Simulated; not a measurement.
## Single-point calculation, with input and output: GdYCu₄ (part 1 of 2)

System: GdYCu₄ (Imm2, 6 atoms in the cell).
Method: DFT PBEsol, scalar-relativistic, plane waves, PAW, spin-polarised.

The structure derives from a Materials Project entry. Figures and captions count atoms from 1; the log counts them from 0 in places.

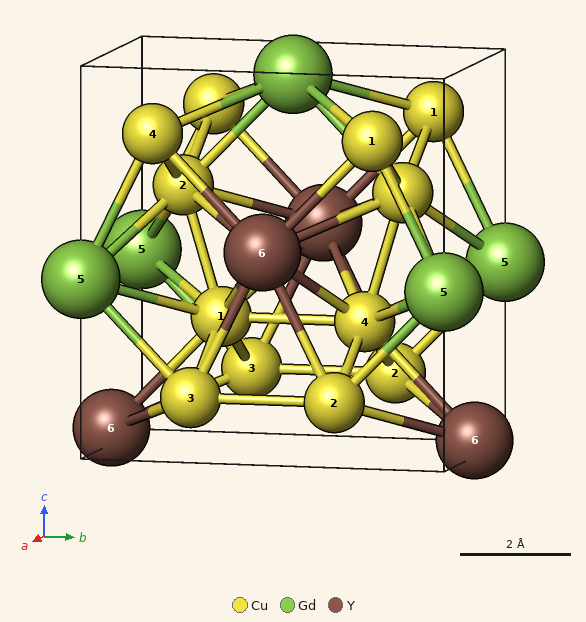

*The structure as given in the input (ball-and-stick view of the cell 2 times as large as that of the calculation, set on its symmetry axes, seen slightly off an axis; atoms are numbered from 1 in the order of the input). An atom can appear more than once, as a periodic image.*

## Results in brief

- outcome: converged
- space group (tolerance 0.01 Å): Imm2 (44)
- electrons treated: 105
- free energy: −39379.5518 eV
- Fermi energy: 13.930 eV
- gap on the k-point mesh: none (metallic)
- net moment of the cell: 7.19 μB
- integrated absolute moment: 7.26 μB
- pressure: −3.25 GPa
- largest force (length of the vector): 0.044 eV/Å
- hardware: 8 threads of AMD EPYC (Zen 5), 32 GiB of memory available, shared host
- wall time: 9.3 s (CPU time 69 s)
- peak memory: 1 GiB

The electronic state found may not be the lowest one.

## Input
```yaml
crystal:
  lattice:
    - [-2.1542092, 3.44551914, 3.63033538]
    - [2.1542092, -3.44551914, 3.63033538]
    - [2.1542092, 3.44551914, -3.63033538]
  atoms:
    - { symbol: Cu, position: [0.63717651, 0.83449976, 0.80267675] }
    - { symbol: Cu, position: [0.86389216, 0.166105025, 0.697787135] }
    - { symbol: Cu, position: [0.46831789, 0.166105025, 0.302212865] }
    - { symbol: Cu, position: [0.03182301, 0.83449976, 0.19732325] }
    - { symbol: Gd, position: [0.45749285, 0.45749285, 0.0], spin: 7.0 }
    - { symbol: "Y", position: [0.04162653, 0.54162653, 0.5] }
basis:
  ecutwfc: 420
kpoints:
  mp_grid: { grid: [6, 6, 6] }
hamiltonian:
  xc: pbesol
scf:
  occupations: { method: gaussian, width: 0.1 }
  lower_state_search: "off"
output:
  forces: true
  stress: true
  eigenvalues: true
  populations: true
  hubbard: { sites: [{ species: Gd, l: f }] }
magnetization:
  spin_polarized: true
```

Run as:
```bash
dft run input.yaml --threads 8 --pin off --max-ram 14336MiB --backend cpu --events-out ev --progress --plain --runs-dir out
```

## The program's output
```
Gd: projections on atomic orbitals take those of the free atom [Kr 4d10] 4f7 5s2 5p6 5d1 6s2, of charge +0.00 (hamiltonian.pseudopotentials.projection_atoms); the dataset's partial waves leave at most 2.5e-4 of an orbital's norm unspanned inside its sphere
Engine: dft, x86_64-unknown-linux-gnu
Pseudopotentials: kind: paw
Pseudopotential: Cu, paw, valence charge 19, recommended cutoff 420 eV (normal), Cu.paw
Pseudopotential: Gd, paw, valence charge 18, recommended cutoff 420 eV (normal), Gd.paw
Pseudopotential: Y, paw, valence charge 11, recommended cutoff 420 eV (normal), Y.paw
Functional definition: PBEsol
  exchange = pbesol_x
  correlation = pbesol_c
Crystal: 6 atoms, lattice volume = 107.783 Å³
Basis set: ecut = 420 eV, 2117 PW (Γ), exchange–correlation on 80×80×80 points (8 copies of the dense FFT grid, shifted against one another)
Bands: 68, of which v1, the nominal top of the filled ones, is band 53 counted from 1 (52 counted from 0)
Symmetry: 4 space group operations
Space group: Imm2 (ITA 44), of the structure as read, at distance tolerance 4.8e-5 Å
Magnetic group: BNS 44.229 (UNI 327), of the structure as read, at distance tolerance 4.8e-5 Å
k-points: 46 of 216 (time reversal used)
Non-local potential: Cu, projectors of the file, l = 0: 3, l = 1: 2, l = 2: 3, l = 3: 1
Non-local potential: Gd, projectors of the file, l = 0: 3, l = 1: 2, l = 2: 2, l = 3: 3
Non-local potential: Y, projectors of the file, l = 0: 3, l = 1: 2, l = 2: 2, l = 3: 1
PAW form: soft (Blöchl's): semilocal exchange-correlation on the pseudo side does not see the compensation charge
PAW frozen core: Cu, regenerated for the run's functional, and the local potential with it (the file was generated under x = pbe(κ = 0.804, μ = 0.2195149727645171), c = pbe(β = 0.06672455060314922))
PAW frozen core: Gd, regenerated for the run's functional, and the local potential with it (the file was generated under x = pbe(κ = 0.804, μ = 0.2195149727645171), c = pbe(β = 0.06672455060314922))
PAW frozen core: Y, regenerated for the run's functional, and the local potential with it (the file was generated under x = pbe(κ = 0.804, μ = 0.2195149727645171), c = pbe(β = 0.06672455060314922))
PAW one-centre angular grid: Cu, 590 points (default); XC on 64 Gauss nodes
PAW one-centre angular grid: Gd, 590 points (default); XC on 64 Gauss nodes
PAW one-centre angular grid: Y, 590 points (default); XC on 64 Gauss nodes
Initial density: superposition of atomic densities (chi_scale 0.1, normalization cell, long waves kept (reshape's long-wave potential 0.00 eV rms))
Starting moments: Σ|m| = 7 μB on 1 of 6 sites
Initial wavefunctions: pseudopotential atomic-orbital guess
Functional: x = pbesol(κ = 0.804, μ = 0.12345679012345678), c = pbesol(β = 0.046)
SCF iter   1: F=—  HF=-39420.217751 eV  |F-HF|=—  |Δ(HF+E_count)|=         —  Δρ=6.33e-1 (↑4.86e-1 ↓6.33e-1)  dr2=1.29e3  dr2_m=2.49e1  M=0.717 μB ∫|m|=1.428 μB  β_m=0.02  ethr=3.10e-3  ⟨swp⟩=5.7  Hψ=19703  notcnv=0
Mixer restart at iter 1: flushing history
preconditioner: auto → Kerker (q_TF=auto, 2.716 Å⁻¹)  [metal: Δε(μ)=0.005 eV  Ē_g=8.509 eV  σ=0.100 eV  W_gap=0.03  n_scr=36 (ndim 8)  ℏωp=29.7 eV  f_vac=0.000  D(μ)=11.01/eV (n_scr^D=142)]
spin=Collinear: Kerker preconditioning applied to the charge; magnetization (m = ρ↑ − ρ↓) channel mixes plain (no charge-response kernel on spin).
SCF iter   2: F=—  HF=-39394.479759 eV  |F-HF|=—  |Δ(HF+E_count)|=    2.57e1  Δρ=4.33e-1 (↑3.71e-1 ↓4.33e-1)  dr2=6.73e2  dr2_m=7.04e0  M=2.565 μB ∫|m|=2.967 μB  β_m=0.04  ethr=3.10e-3  ⟨swp⟩=3.0  Hψ=11107  notcnv=0  defer=451
Mixer restart at iter 2: flushing history
SCF iter   3: F=—  HF=-39385.964508 eV  |F-HF|=—  |Δ(HF+E_count)|=    8.52e0  Δρ=2.27e-1 (↑1.88e-1 ↓2.27e-1)  dr2=8.13e1  dr2_m=1.95e1  M=7.432 μB ∫|m|=7.861 μB  β_m=0.10  ethr=3.10e-3  ⟨swp⟩=3.0  Hψ=11039  notcnv=0  defer=394
Mixer restart at iter 3: flushing history
SCF iter   4: F=—  HF=-39383.856449 eV  |F-HF|=—  |Δ(HF+E_count)|=    2.11e0  Δρ=1.99e-1 (↑1.59e-1 ↓1.99e-1)  dr2=5.57e1  dr2_m=1.63e1  M=7.448 μB ∫|m|=7.827 μB  β_m=0.16  ethr=3.10e-3  ⟨swp⟩=2.0  Hψ=8072  notcnv=0  defer=499
Mixer restart at iter 4: flushing history
SCF iter   5: F=—  HF=-39381.620963 eV  |F-HF|=—  |Δ(HF+E_count)|=    2.24e0  Δρ=1.65e-1 (↑1.25e-1 ↓1.65e-1)  dr2=3.27e1  dr2_m=1.22e1  M=7.478 μB ∫|m|=7.770 μB  β_m=0.26  ethr=3.10e-3  ⟨swp⟩=2.3  Hψ=8942  notcnv=0  defer=515
Mixer restart at iter 5: flushing history
SCF iter   6: F=—  HF=-39379.459732 eV  |F-HF|=—  |Δ(HF+E_count)|=    2.16e0  Δρ=1.24e-1 (↑8.74e-2 ↓1.24e-1)  dr2=1.57e1  dr2_m=7.29e0  M=7.459 μB ∫|m|=7.672 μB  β_m=0.46  ethr=3.10e-3  ⟨swp⟩=2.2  Hψ=9012  notcnv=0  defer=550
Mixer restart at iter 6: flushing history
SCF iter   7: F=—  HF=-39377.565011 eV  |F-HF|=—  |Δ(HF+E_count)|=    1.89e0  Δρ=7.41e-2 (↑4.76e-2 ↓7.41e-2)  dr2=5.75e0  dr2_m=2.49e0  M=7.372 μB ∫|m|=7.532 μB  β_m=0.92  ethr=3.10e-3  ⟨swp⟩=2.6  Hψ=10274  notcnv=0  defer=550
Mixer restart at iter 7: flushing history
SCF iter   8: F=—  HF=-39376.599129 eV  |F-HF|=—  |Δ(HF+E_count)|=   9.66e-1  Δρ=1.82e-2 (↑1.58e-2 ↓1.82e-2)  dr2=1.64e0  dr2_m=1.01e-2  M=7.103 μB ∫|m|=7.210 μB  β_m=0.30  ethr=3.10e-3  ⟨swp⟩=2.5  Hψ=11316  notcnv=0  defer=569
Mixer restart at iter 8: flushing history
spin-set hold released at iteration 8 (site moments contracting): the magnetisation degrees of freedom join the quasi-Newton model from the next iteration; the mixer history was flushed
SCF iter   9: F=—  HF=-39377.972516 eV  |F-HF|=—  |Δ(HF+E_count)|=    1.37e0  Δρ=1.95e-2 (↑1.09e-2 ↓1.95e-2)  dr2=8.66e-1  dr2_m=5.05e-2  M=7.258 μB ∫|m|=7.361 μB  β_m=0.65  ethr=1.56e-3  ⟨swp⟩=2.4  Hψ=8219  notcnv=0  defer=564
SCF iter  10: F=—  HF=-39384.918761 eV  |F-HF|=—  |Δ(HF+E_count)|=    6.95e0  Δρ=4.00e-1 (↑3.62e-2 ↓4.00e-1)  dr2=2.08e2  dr2_m=3.76e1  M=2.510 μB ∫|m|=2.602 μB  β_m=0.36  ethr=8.25e-4  ⟨swp⟩=4.5  Hψ=14537  notcnv=0  defer=572  recentre
SCF iter  11: F=—  HF=-39379.572132 eV  |F-HF|=—  |Δ(HF+E_count)|=    5.35e0  Δρ=1.88e-2 (↑1.12e-2 ↓1.88e-2)  dr2=6.75e-1  dr2_m=4.44e-2  M=7.256 μB ∫|m|=7.326 μB  β_m=0.68  ethr=8.25e-4  ⟨swp⟩=4.2  Hψ=14305  notcnv=0  defer=604
SCF iter  12: F=—  HF=-39379.723142 eV  |F-HF|=—  |Δ(HF+E_count)|=   1.51e-1  Δρ=1.78e-2 (↑5.28e-3 ↓1.78e-2)  dr2=4.79e-1  dr2_m=5.66e-2  M=7.239 μB ∫|m|=7.310 μB  β_m=0.59  ethr=6.43e-4  ⟨swp⟩=2.4  Hψ=10680  notcnv=0  defer=551
SCF iter  13: F=—  HF=-39379.651083 eV  |F-HF|=—  |Δ(HF+E_count)|=   7.21e-2  Δρ=1.72e-2 (↑5.86e-3 ↓1.72e-2)  dr2=4.72e-1  dr2_m=6.53e-2  M=7.233 μB ∫|m|=7.293 μB  β_m=0.50  ethr=4.56e-4  ⟨swp⟩=2.0  Hψ=10513  notcnv=0  defer=552
SCF iter  14: F=—  HF=-39379.622447 eV  |F-HF|=—  |Δ(HF+E_count)|=   2.86e-2  Δρ=1.54e-2 (↑1.58e-3 ↓1.54e-2)  dr2=3.06e-1  dr2_m=5.95e-2  M=7.230 μB ∫|m|=7.292 μB  β_m=0.42  ethr=4.49e-4  ⟨swp⟩=1.7  Hψ=6056  notcnv=0  defer=552
SCF iter  15: F=—  HF=-39379.606957 eV  |F-HF|=—  |Δ(HF+E_count)|=   1.55e-2  Δρ=1.37e-2 (↑1.25e-3 ↓1.37e-2)  dr2=2.37e-1  dr2_m=4.85e-2  M=7.228 μB ∫|m|=7.289 μB  β_m=0.33  ethr=2.91e-4  ⟨swp⟩=1.5  Hψ=6113  notcnv=0  defer=552
SCF iter  16: F=—  HF=-39379.587177 eV  |F-HF|=—  |Δ(HF+E_count)|=   1.98e-2  Δρ=1.13e-2 (↑1.14e-3 ↓1.13e-2)  dr2=1.58e-1  dr2_m=3.39e-2  M=7.225 μB ∫|m|=7.285 μB  β_m=0.18  ethr=2.26e-4  ⟨swp⟩=1.5  Hψ=6878  notcnv=0  defer=550
SCF iter  17: F=—  HF=-39379.561842 eV  |F-HF|=—  |Δ(HF+E_count)|=   2.53e-2  Δρ=6.05e-3 (↑1.22e-3 ↓6.05e-3)  dr2=5.29e-2  dr2_m=9.22e-3  M=7.216 μB ∫|m|=7.273 μB  β_m=0.19  ethr=1.50e-4  ⟨swp⟩=2.0  Hψ=6762  notcnv=0  defer=550
SCF iter  18: F=—  HF=-39379.551616 eV  |F-HF|=—  |Δ(HF+E_count)|=   1.02e-2  Δρ=1.35e-3 (↑3.67e-4 ↓1.35e-3)  dr2=1.80e-3  dr2_m=4.86e-4  M=7.189 μB ∫|m|=7.242 μB  β_m=0.60  ethr=5.03e-5  ⟨swp⟩=2.0  Hψ=9473  notcnv=0  defer=548
SCF iter  19: F=—  HF=-39379.551692 eV  |F-HF|=—  |Δ(HF+E_count)|=   7.57e-5  Δρ=2.10e-4 (↑1.70e-4 ↓2.10e-4)  dr2=2.58e-4  dr2_m=4.63e-6  M=7.195 μB ∫|m|=7.250 μB  β_m=0.72  ethr=1.71e-6  ⟨swp⟩=2.0  Hψ=9623  notcnv=0  defer=546
SCF iter  20: F=—  HF=-39379.551885 eV  |F-HF|=—  |Δ(HF+E_count)|=   1.93e-4  Δρ=6.48e-4 (↑1.77e-4 ↓6.48e-4)  dr2=6.48e-4  dr2_m=6.56e-5  M=7.189 μB ∫|m|=7.244 μB  β_m=0.62  ethr=2.45e-7  ⟨swp⟩=2.0  Hψ=9060  notcnv=0  defer=546  recentre
SCF iter  21: F=—  HF=-39379.551765 eV  |F-HF|=—  |Δ(HF+E_count)|=   1.20e-4  Δρ=8.34e-5 (↑8.34e-5 ↓7.02e-5)  dr2=3.39e-5  dr2_m=8.80e-7  M=7.193 μB ∫|m|=7.248 μB  β_m=0.64  ethr=2.45e-7  ⟨swp⟩=2.0  Hψ=9044  notcnv=0  defer=546
SCF iter  22: F=—  HF=-39379.551782 eV  |F-HF|=—  |Δ(HF+E_count)|=   1.73e-5  Δρ=6.52e-5 (↑6.52e-5 ↓5.90e-5)  dr2=1.38e-5  dr2_m=1.96e-7  M=7.192 μB ∫|m|=7.247 μB  β_m=0.67  ethr=3.23e-8  ⟨swp⟩=2.0  Hψ=9302  notcnv=0  defer=551
SCF iter  23: F=—  HF=-39379.551783 eV  |F-HF|=—  |Δ(HF+E_count)|=   7.64e-7  Δρ=6.92e-5 (↑3.68e-5 ↓6.92e-5)  dr2=8.63e-6  dr2_m=1.04e-6  M=7.192 μB ∫|m|=7.247 μB  β_m=0.54  ethr=1.32e-8  ⟨swp⟩=2.0  Hψ=8990  notcnv=0  defer=551
SCF iter  24: F=—  HF=-39379.551782 eV  |F-HF|=—  |Δ(HF+E_count)|=   1.10e-6  Δρ=3.17e-5 (↑2.43e-5 ↓3.17e-5)  dr2=2.06e-6  dr2_m=1.51e-7  M=7.192 μB ∫|m|=7.247 μB  β_m=0.44  ethr=8.22e-9  ⟨swp⟩=2.0  Hψ=7792  notcnv=0  defer=551
SCF iter  25: F=-39379.551781 eV  HF=-39379.551782 eV  |F-HF|=5.78e-8  |Δ(HF+E_count)|=   3.15e-7  Δρ=5.30e-6 (↑3.89e-6 ↓5.30e-6)  dr2=9.91e-8  dr2_m=6.59e-9  M=7.192 μB ∫|m|=7.247 μB  ethr=9.52e-11  ⟨swp⟩=10.5  Hψ=30087  notcnv=0
SCF 1 converged in 25 iterations: F = -39379.551781 eV  dr2 = 9.91e-8
  greatest PAW one-centre occupation: 1.000 electrons in one spin orbital (limit 2), on the Cu atom at site 0 (counted from 0), in its partial waves of l = 0
```
